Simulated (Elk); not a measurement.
# CsI: the dielectric function

CsI in the cubic space group Pm3̄m, a = 4.567 Å. The response was computed with PBE in Elk, for independent particles, on a mesh of 9 × 9 × 9 k-points, with Lorentzian lines of 0.30 eV full width, widened afterwards by a Gaussian of 0.46 eV to dampen the ripples of the k-mesh.

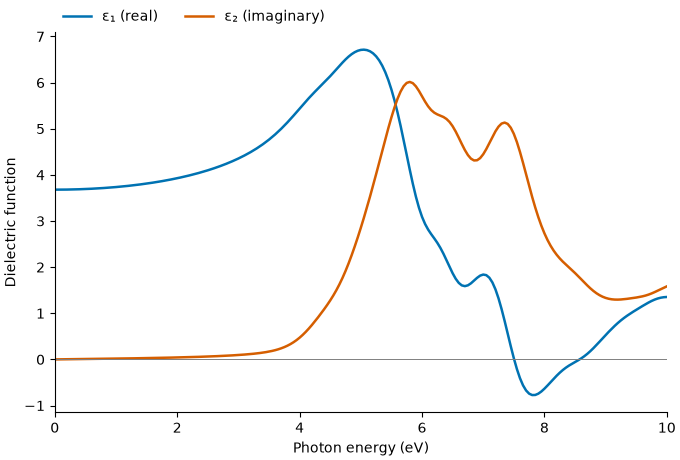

**What refractive index does the plot give for light well below the gap?** √3.68 = 1.92.

**At which photon energy is ε₂ largest?** At 5.8 eV.

Small bumps, above all near the onset, can be left over from the k-mesh. Excitons are missing, so measured absorption is stronger near its onset. Local fields are left out too. PBE as a rule gives too small a gap, so direct absorption probably starts at a higher energy in the real crystal. Spin–orbit coupling, sizeable for I, isn't included.

Wall times in the study that this comes from, which may hold more runs than are used here (Elk, PBE, LAPW, CsI, 2 atoms, k-mesh 9×9×9), all on 4 threads of Arm Neoverse V1, shared host:

| run | wall time |
| --- | --- |
| SCF | 9.2 s |
| independent-particle spectrum | 1.5 s |

Each time is that of one step. Some steps read the files of earlier runs, which need not all be listed here.
